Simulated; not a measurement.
**Run report: ThCN, geometry relaxation (part 1 of 2)**

- system: ThCN (6 atoms in the cell)
- method: DFT PBE, scalar-relativistic, plane waves, PAW, no spin polarisation

The structure derives from a Materials Project entry. It belongs to a series of runs on one base structure; here: volume 17.186 Å³/atom. Figures and captions count atoms from 1; the log counts them from 0 in places.

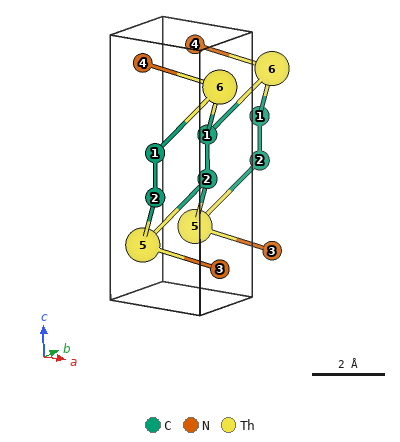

*The structure as given in the input (ball-and-stick view of the reduced cell, repeated 1 × 2 × 1, seen slightly off an axis; atoms are numbered from 1 in the order of the input).*

Near neighbours in the crystal (not all of them lie inside the picture): C has 1 C at 1.25 Å and 3 Th at 2.84 Å; N has 4 Th at 2.33 to 2.37 Å; Th has 3 C at 2.84 Å and 4 N at 2.33 to 2.37 Å.

### Input
```yaml
crystal:
  lattice:
    - [3.4588540113, -1.997215791, 0.1180407577]
    - [3.4588540113, 1.997215791, 0.1180407577]
    - [-0.2588696807, 0.0, 7.4544037012]
  atoms:
    - { symbol: C, position: [0.5002966286, 0.5002966286, 0.416265919] }
    - { symbol: C, position: [0.4997033714, 0.4997033714, 0.583734081] }
    - { symbol: "N", position: [0.1665510905, 0.1665510905, 0.881177215] }
    - { symbol: "N", position: [0.8334489095, 0.8334489095, 0.118822785] }
    - { symbol: Th, position: [0.8332341523, 0.8332341523, 0.805895569] }
    - { symbol: Th, position: [0.1667658477, 0.1667658477, 0.194104431] }
basis:
  ecutwfc: 420
  ecutrho_ratio: 4
kpoints:
  mp_grid: { grid: [6, 6, 4] }
hamiltonian:
  xc: pbe
scf:
  occupations: { method: gaussian, width: 0.05 }
output:
  forces: true
  stress: true
  eigenvalues: true
relax:
  f_tol: 0.04
  max_steps: 40
  cell: { stress_tol: 0.4, fix: [volume] }
```

Machine: 8 threads of Arm Neoverse V1, 24 GiB of memory available, shared host.

Command:
```bash
dft run input.yaml --threads 8 --pin off --max-ram 12288MiB --backend cpu --events-out ev --progress --plain --runs-dir out
```

### The program's output
```
Engine: dft, aarch64-unknown-linux-gnu
Pseudopotentials: kind: paw
Pseudopotential: C, paw, valence charge 4, recommended cutoff 420 eV (normal), C.paw
Pseudopotential: N, paw, valence charge 5, recommended cutoff 420 eV (normal), N.paw
Pseudopotential: Th, paw, valence charge 12, recommended cutoff 420 eV (normal), Th.paw
Functional definition: PBE
  parameter kappa = 0.804
  parameter beta = 0.06672455060314922
  exchange = pbe_x(kappa = kappa, mu = beta*pi^2/3)
  correlation = pbe_c(beta = beta)
Crystal: 6 atoms, lattice volume = 103.113 Å³
Basis set: ecut = 420 eV, 2047 PW (Γ), exchange–correlation on 54×54×100 points (8 copies of the dense FFT grid, shifted against one another)
Bands: 27, of which v1, the nominal top of the filled ones, is band 21 counted from 1 (20 counted from 0)
Symmetry: 4 space group operations
Space group: C2/m (ITA 12), of the structure as read, at distance tolerance 4.7e-5 Å
k-points: 47 of 144
Non-local potential: C, projectors of the file, l = 0: 2, l = 1: 2, l = 2: 1
Non-local potential: N, projectors of the file, l = 0: 2, l = 1: 2, l = 2: 1
Non-local potential: Th, projectors of the file, l = 0: 3, l = 1: 2, l = 2: 2, l = 3: 3
PAW form: soft (Blöchl's): semilocal exchange-correlation on the pseudo side does not see the compensation charge
PAW one-centre angular grid: C, 110 points (default); XC on 64 Gauss nodes
PAW one-centre angular grid: N, 110 points (default); XC on 64 Gauss nodes
PAW one-centre angular grid: Th, 590 points (default); XC on 64 Gauss nodes
Initial density: superposition of atomic densities (neutral atoms: chi_scale 0, normalization atom), corrected by the library's trained network
Initial wavefunctions: pseudopotential atomic-orbital guess
Functional: x = pbe(κ = 0.804, μ = 0.2195149727645171), c = pbe(β = 0.06672455060314922)
SCF iter   1: F=—  HF=-27742.796090 eV  |F-HF|=—  |Δ(HF+E_count)|=         —  Δρ=4.93e-3  dr2=2.23e-2  ethr=1.77e-3  ⟨swp⟩=5.3  Hψ=6055  notcnv=0
preconditioner: auto → Resta (q_TF=auto, 2.349 Å⁻¹)  ε∞=4.9  [insulator: Δε(μ)=2.138 eV  Ē_g=11.462 eV  σ=0.050 eV  W_gap=1.00  n_scr=22 (ndim 8)  ℏωp=22.5 eV  f_vac=0.004  D(μ)=0.00/eV (n_scr^D=0)  ε∞_Penn≈4.9]
SCF iter   2: F=—  HF=-27742.798918 eV  |F-HF|=—  |Δ(HF+E_count)|=   2.83e-3  Δρ=2.47e-3  dr2=3.38e-3  ethr=5.31e-5  ⟨swp⟩=2.1  Hψ=2424  notcnv=0  defer=75
SCF iter   3: F=—  HF=-27742.800974 eV  |F-HF|=—  |Δ(HF+E_count)|=   2.06e-3  Δρ=1.21e-3  dr2=8.79e-4  ethr=8.05e-6  ⟨swp⟩=2.0  Hψ=1627  notcnv=0  defer=75
SCF iter   4: F=—  HF=-27742.801894 eV  |F-HF|=—  |Δ(HF+E_count)|=   9.20e-4  Δρ=2.71e-4  dr2=5.83e-5  ethr=2.09e-6  ⟨swp⟩=2.9  Hψ=2043  notcnv=0  defer=75
SCF iter   5: F=—  HF=-27742.801944 eV  |F-HF|=—  |Δ(HF+E_count)|=   4.98e-5  Δρ=7.15e-5  dr2=6.58e-6  ethr=1.39e-7  ⟨swp⟩=2.2  Hψ=1836  notcnv=0  defer=75
SCF iter   6: F=—  HF=-27742.801954 eV  |F-HF|=—  |Δ(HF+E_count)|=   9.83e-6  Δρ=1.63e-5  dr2=3.97e-7  ethr=1.57e-8  ⟨swp⟩=2.1  Hψ=1809  notcnv=0  defer=75
SCF iter   7: F=-27742.801954 eV  HF=-27742.801954 eV  |F-HF|=9.63e-9  |Δ(HF+E_count)|=   4.25e-7  Δρ=3.74e-6  dr2=2.44e-8  ethr=2.38e-10  ⟨swp⟩=12.8  Hψ=6593  notcnv=0
SCF 1 converged in 7 iterations: F = -27742.801954 eV  dr2 = 2.44e-8
  greatest PAW one-centre occupation: 0.979 electrons in one spin orbital (limit 2), on the Th atom at site 5 (counted from 0), in its partial waves of l = 0
relax step   1: F+E_penalty+E_count = -27742.80195400 eV  Δ(F+E_penalty+E_count) = +0.000e0 eV  max|allowed force component| = 9.567e-1 eV/Å  Δτ_max = 0.0000 Å  P = +1.480 GPa  Ω = 103.113 Å³  fix = [volume]  reactions: volume +1.480 GPa  (7 SCF iters, dr2 threshold 1.00e-7 eV, accepted)
Basis set: ecut = 420 eV, 2017 PW (Γ), exchange–correlation on 54×54×100 points (8 copies of the dense FFT grid, shifted against one another)
Initial density: handed on by an earlier stage of this run
Initial wavefunctions: those handed on with the density
iter 1 solved again at ethr=3.95e-4 eV; its pass at ethr=3.10e-3 eV (dr2=1.66e-1 eV) is discarded
SCF iter   1: F=—  HF=-27742.726044 eV  |F-HF|=—  |Δ(HF+E_count)|=         —  Δρ=1.14e-2  dr2=1.68e-1  ethr=3.95e-4  ⟨swp⟩=1.3  Hψ=8870  notcnv=0
preconditioner: auto → Resta (q_TF=auto, 2.349 Å⁻¹)  ε∞=5.0  [insulator: Δε(μ)=1.535 eV  Ē_g=11.256 eV  σ=0.050 eV  W_gap=1.00  n_scr=22 (ndim 8)  ℏωp=22.5 eV  f_vac=0.000  D(μ)=0.00/eV (n_scr^D=0)  ε∞_Penn≈5.0]
SCF iter   2: F=—  HF=-27742.700283 eV  |F-HF|=—  |Δ(HF+E_count)|=   2.58e-2  Δρ=4.99e-3  dr2=2.26e-2  ethr=3.95e-4  ⟨swp⟩=2.2  Hψ=2127  notcnv=0
SCF iter   3: F=—  HF=-27742.696987 eV  |F-HF|=—  |Δ(HF+E_count)|=   3.30e-3  Δρ=2.44e-3  dr2=5.23e-3  ethr=5.39e-5  ⟨swp⟩=2.3  Hψ=2146  notcnv=0  defer=16
SCF iter   4: F=—  HF=-27742.697118 eV  |F-HF|=—  |Δ(HF+E_count)|=   1.31e-4  Δρ=1.10e-3  dr2=1.22e-3  ethr=1.25e-5  ⟨swp⟩=1.5  Hψ=1607  notcnv=0  defer=16
SCF iter   5: F=—  HF=-27742.697333 eV  |F-HF|=—  |Δ(HF+E_count)|=   2.15e-4  Δρ=2.48e-4  dr2=7.38e-5  ethr=2.89e-6  ⟨swp⟩=2.8  Hψ=2179  notcnv=0  defer=16
SCF iter   6: F=—  HF=-27742.697377 eV  |F-HF|=—  |Δ(HF+E_count)|=   4.42e-5  Δρ=3.50e-5  dr2=1.85e-6  ethr=1.76e-7  ⟨swp⟩=2.3  Hψ=1980  notcnv=0  defer=16
SCF iter   7: F=-27742.697379 eV  HF=-27742.697379 eV  |F-HF|=4.43e-9  |Δ(HF+E_count)|=   1.53e-6  Δρ=7.88e-6  dr2=1.00e-7  ethr=1.43e-9  ⟨swp⟩=11.7  Hψ=7408  notcnv=0
SCF 2 converged in 7 iterations: F = -27742.697379 eV  dr2 = 1.00e-7
relax step   2: F+E_penalty+E_count = -27742.69737883 eV  Δ(F+E_penalty+E_count) = +1.046e-1 eV  max|allowed force component| = 1.659e0 eV/Å  Δτ_max = 0.0881 Å  P = -2.535 GPa  Ω = 103.113 Å³  energy of the carried Pulay correction = -3.091e-17 eV  fix = [volume]  (7 SCF iters, dr2 threshold 6.00e-7 eV, rejected (line search))
Basis set: ecut = 420 eV, 2041 PW (Γ), exchange–correlation on 54×54×100 points (8 copies of the dense FFT grid, shifted against one another)
iter 1 solved again at ethr=1.93e-4 eV; its pass at ethr=3.10e-3 eV (dr2=8.09e-2 eV) is discarded
SCF iter   1: F=—  HF=-27742.831600 eV  |F-HF|=—  |Δ(HF+E_count)|=         —  Δρ=7.96e-3  dr2=8.01e-2  ethr=1.93e-4  ⟨swp⟩=1.4  Hψ=8879  notcnv=0  defer=1
preconditioner: auto → Resta (q_TF=auto, 2.349 Å⁻¹)  ε∞=4.9  [insulator: Δε(μ)=2.119 eV  Ē_g=11.435 eV  σ=0.050 eV  W_gap=1.00  n_scr=22 (ndim 8)  ℏωp=22.5 eV  f_vac=0.012  D(μ)=0.00/eV (n_scr^D=0)  ε∞_Penn≈4.9]
SCF iter   2: F=—  HF=-27742.819090 eV  |F-HF|=—  |Δ(HF+E_count)|=   1.25e-2  Δρ=3.35e-3  dr2=9.05e-3  ethr=1.91e-4  ⟨swp⟩=2.1  Hψ=2119  notcnv=0
SCF iter   3: F=—  HF=-27742.818070 eV  |F-HF|=—  |Δ(HF+E_count)|=   1.02e-3  Δρ=1.64e-3  dr2=2.24e-3  ethr=2.15e-5  ⟨swp⟩=2.1  Hψ=2080  notcnv=0
SCF iter   4: F=—  HF=-27742.818286 eV  |F-HF|=—  |Δ(HF+E_count)|=   2.16e-4  Δρ=4.36e-4  dr2=2.35e-4  ethr=5.34e-6  ⟨swp⟩=2.2  Hψ=1812  notcnv=0
SCF iter   5: F=—  HF=-27742.818436 eV  |F-HF|=—  |Δ(HF+E_count)|=   1.51e-4  Δρ=9.46e-5  dr2=2.45e-5  ethr=5.60e-7  ⟨swp⟩=2.3  Hψ=1949  notcnv=0
SCF iter   6: F=—  HF=-27742.818432 eV  |F-HF|=—  |Δ(HF+E_count)|=   4.36e-6  Δρ=2.78e-5  dr2=1.46e-6  ethr=5.83e-8  ⟨swp⟩=2.0  Hψ=1887  notcnv=0
SCF iter   7: F=—  HF=-27742.818434 eV  |F-HF|=—  |Δ(HF+E_count)|=   1.73e-6  Δρ=6.19e-6  dr2=3.40e-8  ethr=3.47e-9  ⟨swp⟩=2.0  Hψ=1976  notcnv=0
SCF iter   8: F=-27742.818434 eV  HF=-27742.818434 eV  |F-HF|=2.77e-9  |Δ(HF+E_count)|=   5.52e-8  Δρ=1.20e-6  dr2=1.40e-9  ethr=9.14e-12  ⟨swp⟩=10.2  Hψ=6891  notcnv=0
SCF 3 converged in 8 iterations: F = -27742.818434 eV  dr2 = 1.40e-9
relax step   3: F+E_penalty+E_count = -27742.81843390 eV  Δ(F+E_penalty+E_count) = -1.648e-2 eV  max|allowed force component| = 9.776e-2 eV/Å  Δτ_max = 0.0229 Å  P = -0.102 GPa  Ω = 103.113 Å³  energy of the carried Pulay correction = -3.091e-17 eV  fix = [volume]  reactions: volume -0.102 GPa  (8 SCF iters, accepted)
iter 1 solved again at ethr=2.15e-7 eV; its pass at ethr=3.10e-3 eV (dr2=9.02e-5 eV) is discarded
SCF iter   1: F=—  HF=-27742.818809 eV  |F-HF|=—  |Δ(HF+E_count)|=         —  Δρ=3.07e-4  dr2=9.51e-5  ethr=2.15e-7  ⟨swp⟩=3.1  Hψ=8572  notcnv=0
preconditioner: auto → Resta (q_TF=auto, 2.349 Å⁻¹)  ε∞=4.9  [insulator: Δε(μ)=2.009 eV  Ē_g=11.397 eV  σ=0.050 eV  W_gap=1.00  n_scr=22 (ndim 8)  ℏωp=22.5 eV  f_vac=0.006  D(μ)=0.00/eV (n_scr^D=0)  ε∞_Penn≈4.9]
SCF iter   2: F=—  HF=-27742.818775 eV  |F-HF|=—  |Δ(HF+E_count)|=   3.39e-5  Δρ=1.29e-4  dr2=1.15e-5  ethr=2.15e-7  ⟨swp⟩=2.0  Hψ=1749  notcnv=0
SCF iter   3: F=—  HF=-27742.818774 eV  |F-HF|=—  |Δ(HF+E_count)|=   7.39e-7  Δρ=6.55e-5  dr2=3.31e-6  ethr=2.73e-8  ⟨swp⟩=2.0  Hψ=1730  notcnv=0
SCF iter   4: F=-27742.818775 eV  HF=-27742.818775 eV  |F-HF|=1.07e-7  |Δ(HF+E_count)|=   4.04e-7  Δρ=1.72e-5  dr2=4.82e-7  ethr=1.42e-9  ⟨swp⟩=5.0  Hψ=6101  notcnv=0
SCF 4 converged in 4 iterations: F = -27742.818775 eV  dr2 = 4.82e-7
relax step   4: F+E_penalty+E_count = -27742.81877490 eV  Δ(F+E_penalty+E_count) = -3.410e-4 eV  max|allowed force component| = 3.691e-2 eV/Å  Δτ_max = 0.0020 Å  P = -0.064 GPa  Ω = 103.113 Å³  energy of the carried Pulay correction = -9.274e-17 eV  fix = [volume]  reactions: volume -0.064 GPa  (4 SCF iters, dr2 threshold 5.97e-7 eV, accepted)
Initial wavefunctions: pseudopotential atomic-orbital guess (no wavefunctions were taken with the density)
iter 1 solved again at ethr=1.63e-8 eV; its pass at ethr=3.10e-3 eV (dr2=6.84e-6 eV) is discarded
SCF iter   1: F=—  HF=-27742.819019 eV  |F-HF|=—  |Δ(HF+E_count)|=         —  Δρ=3.54e-5  dr2=5.64e-7  ethr=1.63e-8  ⟨swp⟩=5.2  Hψ=10855  notcnv=0
preconditioner: auto → Resta (q_TF=auto, 2.349 Å⁻¹)  ε∞=4.9  [insulator: Δε(μ)=2.005 eV  Ē_g=11.396 eV  σ=0.050 eV  W_gap=1.00  n_scr=22 (ndim 8)  ℏωp=22.5 eV  f_vac=0.006  D(μ)=0.00/eV (n_scr^D=0)  ε∞_Penn≈4.9]
SCF iter   2: F=—  HF=-27742.819001 eV  |F-HF|=—  |Δ(HF+E_count)|=   1.79e-5  Δρ=1.97e-5  dr2=2.40e-7  ethr=1.34e-9  ⟨swp⟩=2.0  Hψ=2044  notcnv=0
SCF iter   3: F=—  HF=-27742.819002 eV  |F-HF|=—  |Δ(HF+E_count)|=   3.79e-7  Δρ=1.09e-5  dr2=1.74e-7  ethr=5.72e-10  ⟨swp⟩=2.0  Hψ=1859  notcnv=0
SCF iter   4: F=—  HF=-27742.819002 eV  |F-HF|=—  |Δ(HF+E_count)|=   1.14e-8  Δρ=3.74e-6  dr2=5.65e-9  ethr=4.14e-10  ⟨swp⟩=2.0  Hψ=1787  notcnv=0
SCF iter   5: F=-27742.819002 eV  HF=-27742.819002 eV  |F-HF|=2.84e-10  |Δ(HF+E_count)|=   1.42e-8  Δρ=6.51e-7  dr2=2.63e-10  ethr=9.14e-12  ⟨swp⟩=9.0  Hψ=5783  notcnv=0
SCF 5 converged in 5 iterations: F = -27742.819002 eV  dr2 = 2.63e-10
relax step   5: F+E_penalty+E_count = -27742.81900155 eV  Δ(F+E_penalty+E_count) = -2.267e-4 eV  max|allowed force component| = 3.721e-2 eV/Å  Δτ_max = 0.0000 Å  P = -0.065 GPa  Ω = 103.113 Å³  fix = [volume]  reactions: volume -0.065 GPa  stress off target by 1.81e-1 GPa on what of the cell is left free  SCF on the basis re-selected at this cell (its energy is not comparable with the rows above)  (5 SCF iters)
```

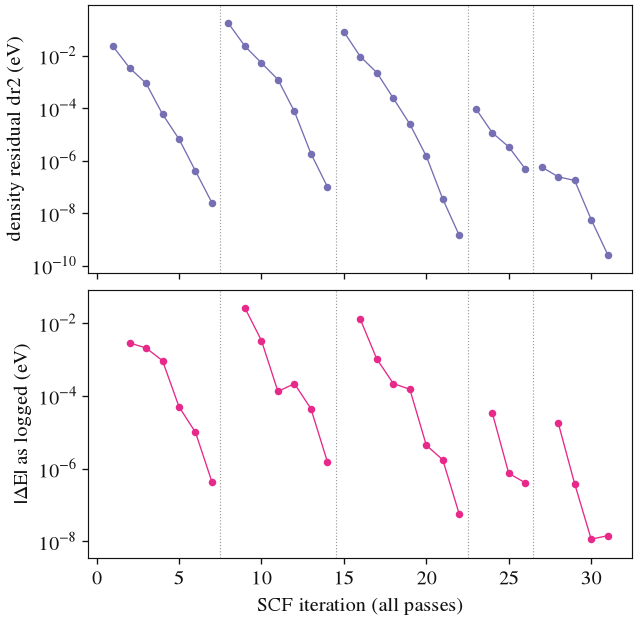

*Convergence of the self-consistent field: density residual dr2 and size of the energy change against the SCF iteration. The dotted lines part the SCF passes of the relaxation: geometry steps, rejected trials and re-solves on a re-selected basis.*

The 5 passes take 4 to 8 iterations each, 31 in all.

Time and hardware: the PBE fixed-volume relaxation behind this (6 atoms in its input) took 8.2 s on 8 threads of Arm Neoverse V1. The machine was shared, so the time is rough. The program was a development build.
